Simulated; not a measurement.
# Charge state −1 of Sc_Mg in MgF2 (P4_2/mnm), part 2 of 2

Aim: the structure, spin and electronic states of Sc_Mg in MgF2 (P4_2/mnm) with charge −1. The model is a cell of 72 host atoms with 1 Mg taken out and 1 Sc put in.

Plane-wave PAW DFT, PBEsol; relaxation and single points of a defect supercell at fixed charge in a uniform background.

So far: The structure; Relaxation, PBEsol.

**2. Relaxation, PBEsol (continued)**

Level of this step: plane-wave PAW DFT, PBEsol; relaxation of all atoms of a defect supercell at fixed charge in a uniform background; PAW set soft_1.

The steps of the relaxation:

| step | energy less that of the first step (eV) | largest force component (eV/Å) |
| --- | --- | --- |
| 1 | 0.0000 | 1.9178 |
| 2 | -0.8456 | 1.0831 |
| 3 | -1.4243 | 0.1249 |
| 4 | -1.4371 | 0.0231 |
| 5 | -1.4382 | 0.0041 |

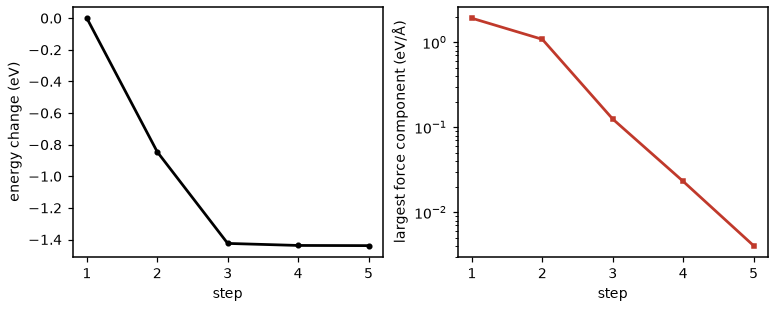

Energy and largest force along the relaxation.

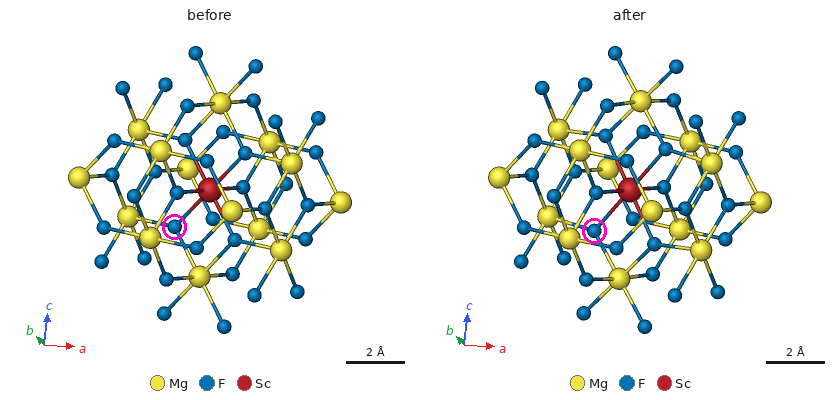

Before and after: the atoms that start within 5 Å of the centre. F28, which moves most, is ringed if it is among them.

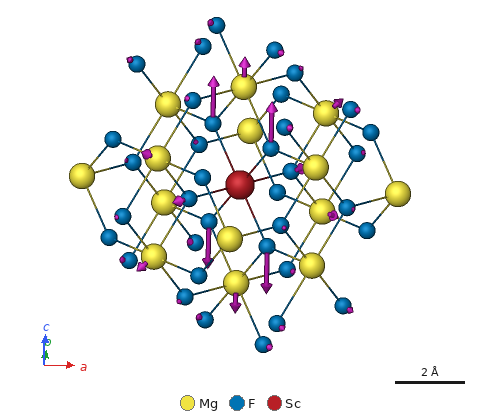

Displacements in the relaxation from the typed sites near the centre, exaggerated, the mean shift taken out; the longest in the cell stands for 0.15 Å.

The atoms that moved most (Å, from the sites as typed, ahead of the random displacement, the mean shift of all atoms taken out):

| atom | dx | dy | dz | length |
| --- | --- | --- | --- | --- |
| F28 | 0.001 | 0.004 | -0.150 | 0.150 |
| F34 | -0.003 | 0.000 | 0.149 | 0.150 |
| F48 | 0.003 | 0.000 | -0.149 | 0.149 |
| F54 | -0.002 | -0.005 | 0.148 | 0.149 |
| Mg62 | 0.000 | 0.000 | -0.074 | 0.074 |
| Mg56 | 0.000 | 0.000 | 0.074 | 0.074 |
| F15 | -0.037 | -0.040 | 0.001 | 0.054 |
| F71 | 0.037 | 0.039 | -0.001 | 0.054 |

The largest force component ends at 0.0041 eV/Å, within the tolerance of 0.02 eV/Å. The energy fell by 1.44 eV, counted from the randomly displaced start.

Neighbours of Sc68 at the end:

| atom | distance (Å) |
| --- | --- |
| F15 | 2.045 |
| F71 | 2.045 |
| F28 | 2.120 |
| F54 | 2.120 |
| F34 | 2.120 |
| F48 | 2.120 |
| Mg62 | 3.138 |
| Mg56 | 3.138 |

**3. Single point**

Defect states can disperse in a cell of this size, so the energy is taken again at a 2×2×2 shifted mesh, on the relaxed structure. This run also reports how far each state near the gap is spread.

The sampling is now a 2×2×2 shifted mesh.

Contents of qm1.point/input.yaml:

```yaml
crystal:
  checkpoint: "../qm1.relax.run"
  host: checkpoint
total_charge: -1
basis:
  ecutwfc: 420
  xc_grid: 2
hamiltonian:
  xc: pbesol
  pseudopotentials: { kind: paw, paw: { folder: soft_1 }, xc_functional: pbe }
kpoints:
  mp_grid: { grid: [2, 2, 2], shift: [0.5, 0.5, 0.5] }
scf:
  occupations: { method: fermi_dirac, width: 0.01 }
  max_iter: 100
output:
  forces: true
  eigenvalues: true
  charged_corrections:
    epsilon: [2.03, 2.03, 2.06]
    static_epsilon: [5.73, 5.73, 4.84]
    defect_position: [0.5, 0.5, 0.666667]
  eigenstates: { localisation: true }
  populations: true
  band_densities: [{ bands: [v1, v1] }, { bands: [c1, c1] }]
  write_density: true
  write_potential: true
  volumetric_format: npy
checkpoint:
  read: "../qm1.relax.run"
  write: "../qm1.point.run"
  compress: false
  write_wavefunctions: false
  write_every: 100000
```

Started as:

```sh
> dft run input.yaml --threads 4 --pin off --max-ram 15073MiB --backend cpu --events-out ev --progress --plain --runs-dir out
```

Numbers of over 12 decimals in the logs are rounded to 6 here.

Output:

```text
[...]
crystal.checkpoint: the structure is that of <dir>, a `relax` run, at its step 5: its result, under pbesol at a charge of -1 e; 72 atoms read, 0 with a starting moment; crystal.structure_sha256 for this input is
[...]
Crystal: 72 atoms, lattice volume = 791.292 Å³
Basis set: ecut = 420 eV, 15483 PW (Γ), exchange–correlation on 128×128×128 points (8 copies of the dense FFT grid, shifted against one another)
Bands: 361, of which v1, the nominal top of the filled ones, is band 289 counted from 1 (288 counted from 0)
Symmetry: 1 space group operations
[...]
k-points: 4 of 8 (time reversal used)
[...]
Stability of the state it starts from, as read at its close in the unpolarized treatment: not read negative (Ritz values of 1 − χ₀K, real part plus size of imaginary part, from 1.0 to 1.4, by its mixing steps under no symmetry)
[...]
iter 1 solved again at ethr=1.50e-7 eV; its pass at ethr=3.10e-3 eV (dr2=8.68e-4 eV) is discarded
[...]
SCF iter   8: F=-84618.878703 eV  HF=-84618.878703 eV  |F-HF|=6.84e-10  |Δ(HF+E_count)|=   1.09e-8  Δρ=7.30e-7  dr2=4.72e-9  ethr=1.73e-11  ⟨swp⟩=10.5  Hψ=9042  notcnv=0
SCF 1 converged in 8 iterations: F = -84618.878703 eV  dr2 = 4.72e-9
[...]
SCF converged after 8 iterations
Free energy (F): -84618.878703 eV
[...]
Internal energy: -84618.878702 eV  (E = F + TS)
E sigma→0 (E₀):  -84618.878702 eV
Entropy (-TS):   -0.000001 eV (-0.000 meV/atom)
Fermi energy:    9.815545 eV
[...]
--- Forces (eV/Å), atoms counted from 1 ---
  atom   1  Mg     0.00184440     0.00139478    -0.00102224
  atom   2  Mg     0.00020921    -0.00116938     0.00361093
  [... 12 atoms left out ...]
  atom  15  F     -0.00835296    -0.00605524    -0.00825082
  [... 12 atoms left out ...]
  atom  28  F     -0.00370878    -0.00550986     0.02148216
  [... 5 atoms left out ...]
  atom  34  F      0.00460428     0.00241351    -0.02258720
  atom  35  F     -0.00074825     0.00522987    -0.00327605
  [... 12 atoms left out ...]
  atom  48  F     -0.00644450    -0.00156580     0.01958146
  [... 5 atoms left out ...]
  atom  54  F      0.00440301     0.00554496    -0.01948682
  [... 1 atom left out ...]
  atom  56  Mg    -0.00184817    -0.00171469     0.00609732
  [... 5 atoms left out ...]
  atom  62  Mg     0.00141896     0.00170928    -0.00641231
  [... 5 atoms left out ...]
  atom  68  Sc     0.00014583     0.00017613     0.00183456
  [... 2 atoms left out ...]
  atom  71  F      0.00765984     0.00648038     0.00697499
  [... 1 atom left out ...]
  max |Σ_I F_I| component: 2.89e-6 eV/Å
[...]
F Makov-Payne    = n/a  (the rows are of the electrons' constant alone; dft place-levels tells what screens the charge)
[...]
--- Band table (eV) ---
[...]
[... further k-points left out ...]
--- Löwdin populations: 72 sites ---
  site symbol       q [e]
     0     Mg      8.3756
     1     Mg      8.3734
  [... 12 atoms left out ...]
    14      F      7.6415
  [... 12 atoms left out ...]
    27      F      7.6691
  [... 5 atoms left out ...]
    33      F      7.6691
    34      F      7.7790
  [... 12 atoms left out ...]
    47      F      7.6692
  [... 5 atoms left out ...]
    53      F      7.6691
  [... 1 atom left out ...]
    55     Mg      8.3878
  [... 5 atoms left out ...]
    61     Mg      8.3879
  [... 5 atoms left out ...]
    67     Sc     10.0480
  [... 2 atoms left out ...]
    70      F      7.6415
  [... 1 atom left out ...]
  spilling = 0.004254 (of n_electrons = 578.000000)
--- Band densities, each state counted as filled ---
  window                                       electrons  max residual (eV)  cut levels
  bands: [v1, v1]                               2.000000             2.5e-9           0
  bands: [c1, c1]                               2.000000             1.1e-4           0
```

Elapsed: 99 s, on 4 threads of Arm Neoverse V1, shared host; peak memory 4.9 GiB.

Under PBEsol at a 2×2×2 shifted mesh the largest force component on this structure is 0.02 eV/Å.

From eigenstates.tsv, first k-point; energies on the run's zero. The participation number counts the atoms that a state is spread over, of 72; bands count from 0.

| spin | band | energy (eV) | occupation | participation | largest share on | share |
| --- | --- | --- | --- | --- | --- | --- |
| both | 283 | 1.960 | 2.00 | 32.5 | F51 | 0.05 |
| both | 284 | 2.004 | 2.00 | 23.6 | F59 | 0.09 |
| both | 285 | 2.023 | 2.00 | 36.0 | F3 | 0.05 |
| both | 286 | 2.033 | 2.00 | 27.6 | F21 | 0.06 |
| both | 287 | 2.228 | 2.00 | 44.3 | F4 | 0.03 |
| both | 288 | 9.669 | 2.00 | 11.2 | Sc68 | 0.28 |
| both | 289 | 9.953 | 0.00 | 1.7 | Sc68 | 0.77 |
| both | 290 | 9.987 | 0.00 | 4.2 | Sc68 | 0.48 |
| both | 291 | 10.030 | 0.00 | 1.6 | Sc68 | 0.79 |
| both | 292 | 10.982 | 0.00 | 55.9 | F35 | 0.03 |
| both | 293 | 11.050 | 0.00 | 55.1 | F3 | 0.03 |

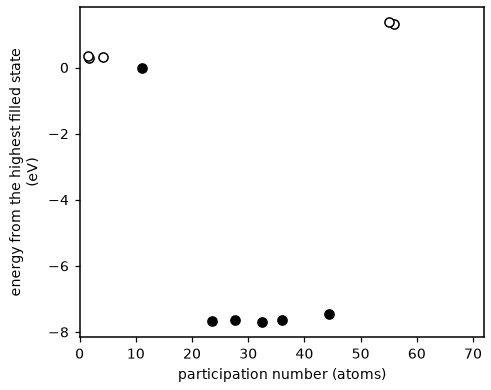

States next to the filling edge at the first k-point: energy against spread. Filled marks are occupied, open marks empty.

Under PBEsol at the first k-point of a 2×2×2 shifted mesh, the highest filled state is spread over 11 of 72 atoms, and the lowest empty one, 0.28 eV above it, is spread over 2 of 72 atoms.

Valence electrons by atom (Löwdin), nearest atoms first, with the excess over far atoms of the same element, which can also hold differences between inequivalent host sites (the log counts sites from 0):

| atom | distance from the centre (Å) | electrons | excess |
| --- | --- | --- | --- |
| Sc68 | 0.00 | 10.048 | - |
| F15 | 2.04 | 7.642 | -0.139 |
| F71 | 2.05 | 7.642 | -0.139 |
| F34 | 2.12 | 7.669 | -0.111 |
| F28 | 2.12 | 7.669 | -0.111 |
| F54 | 2.12 | 7.669 | -0.111 |
| F48 | 2.12 | 7.669 | -0.111 |
| Mg56 | 3.14 | 8.388 | 0.011 |

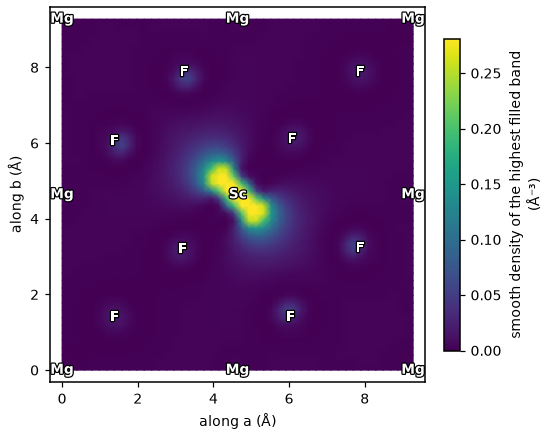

Smooth density of the highest filled band in the ab plane at fractional z = 0.667, through the centre, with atoms of Mg and F and Sc within 0.45 Å of it.

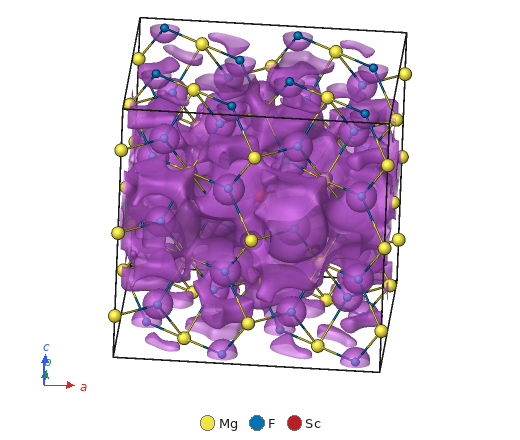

Surface of smooth density of the highest filled band = 0.0018 Å⁻³, which holds about 70 % of the integral of its size.

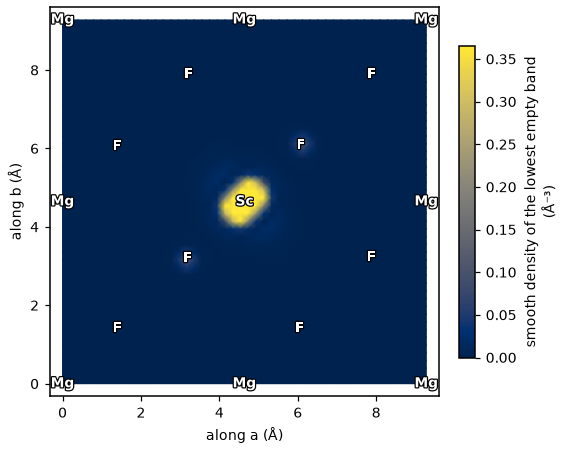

Smooth density of the lowest empty band in the ab plane at fractional z = 0.667, through the centre, with atoms of Mg and F and Sc within 0.45 Å of it.

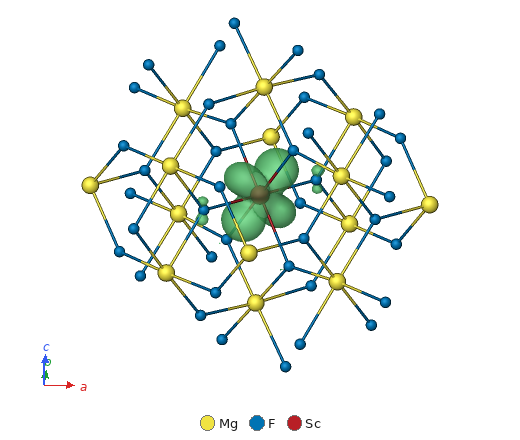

Surface of smooth density of the lowest empty band = 0.095 Å⁻³, which holds about 70 % of the integral of its size. Atoms within 5.5 Å of the centre are drawn.

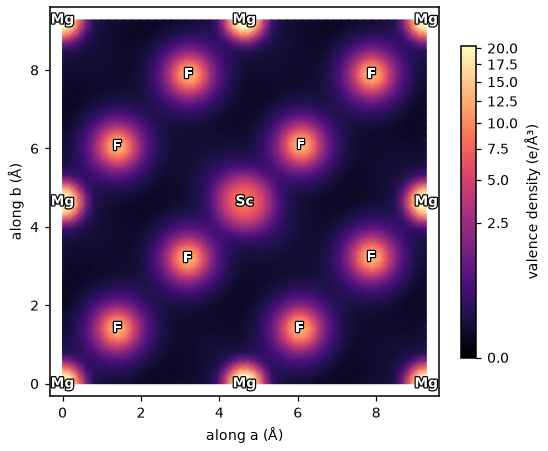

Valence density in the ab plane at fractional z = 0.667, through the centre, with atoms of Mg and F and Sc within 0.45 Å of it. It is the smooth field of the valence electrons, not physical close to the nuclei. The colour scale is stretched toward low values.

From the caveats of place-levels on the PBEsol run of this state at a 2×2×2 shifted mesh, each cut to its opening words:

- charge −1: it parts from the run at its places by a charge that spreads by about 4.1 Å along one vector (1.6 Å or more is wide), by its potential at epsilon [2.03, 2.03, [...]

**4. Outcome**

```json
{
  "charge": "−1",
  "total moment": "none, the run has no spin polarisation",
  "energy over the lowest state of this charge, uncorrected": "0.05 eV",
  "energy gained in the first finished relaxation of this state as set up": "1.44 eV, from the randomly displaced start",
  "largest displacement from the ideal sites": "0.15 Å",
  "neighbours of Sc68": "F 2.05, F 2.05, F 2.12, F 2.12, F 2.12, F 2.12 Å",
  "move of Sc68 off its site": "0.00 Å",
  "highest filled state at the first k-point": "spread over 11 of 72 atoms",
  "lowest empty state at the first k-point": "0.28 eV above it, spread over 2 of 72 atoms"
}
```

In words: At charge −1 the cell relaxes by 1.44 eV from its start (a figure that depends in part on that start) in its first finished relaxation; after the last one (PBEsol) atoms stand up to 0.15 Å from the ideal sites; at the first k-point the highest filled state is spread over 11 of 72 atoms and the lowest empty one lies 0.28 eV above it. place-levels (PBEsol) holds charge −1 at 2 μB (lowest) and 0 μB (0.02 eV over the lowest), and puts (0/−1) at 6.89 eV (with band filling) above the valence top, with a gap of 6.89 eV. Another run of this charge, with another spin or start, lies 0.05 eV lower under PBEsol at a 2×2×2 shifted mesh, a margin that sampling or further relaxation can turn. The energy fell by 1.438 eV from the randomly displaced start; against the sites as typed, F28 ends farthest off, by 0.15 Å, once the mean shift is taken out. Limits: PBEsol makes the gap too small and tends to spread out bound carriers.

[Logs are printed without paths, hosts, clocks, repeated set-up lines and the standing remarks that a program may print on its own settings, such as how far it seeks lower states.]

[Hosts, paths, dates, database ids (printed as entryN), source tags and the programs' standing remarks are cut or masked in the printed files.]

[A defect's name tells the site on which it was built; relaxed atoms can leave that site.]

[For some hosts the program warned that the k-mesh of the response run may be too coarse for force constants and the static dielectric constant; such warnings are not shown here.]
